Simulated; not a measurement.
# Density of states of BAs by PBE and LDA

BAs (space group F4̄3m, No. 216); a = 4.777 Å. The same cell was run with PBE and LDA. Each set counts from its own valence-band top. Curves are smoothed (Gaussian, σ = 0.1 eV).

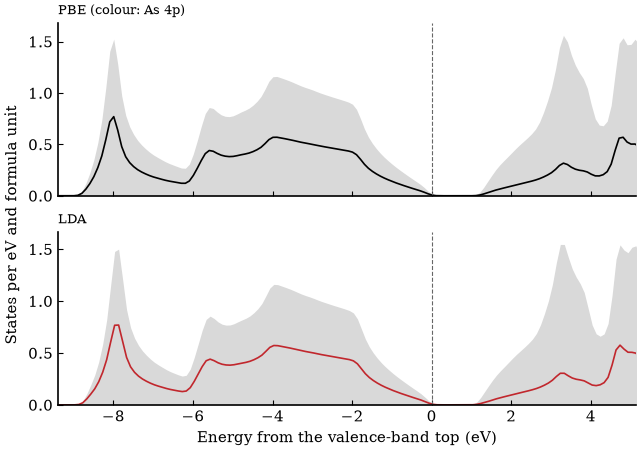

Means are taken over the group of filled bands that holds most of a shell.

| level | gap (eV) | mean energy of filled As 4p (eV) |
| --- | --- | --- |
| PBE | 1.21 | −4.58 |
| LDA | 1.15 | −4.57 |

The gap is 0.06 eV wider with PBE. The mean energies in the table differ by less than 0.1 eV.

Values given without a source come from calculations.

Run times and hardware (SCF, bands and DOS, BAs, 2 atoms, k-mesh 14×14×14, cutoff 420 eV, dense mesh 24×24×24), all on 4 threads of Intel Xeon at 2.60GHz (Ice Lake), shared host:

| level | wall time |
| --- | --- |
| PBE | 3.5 s |
| LDA | 3.6 s |
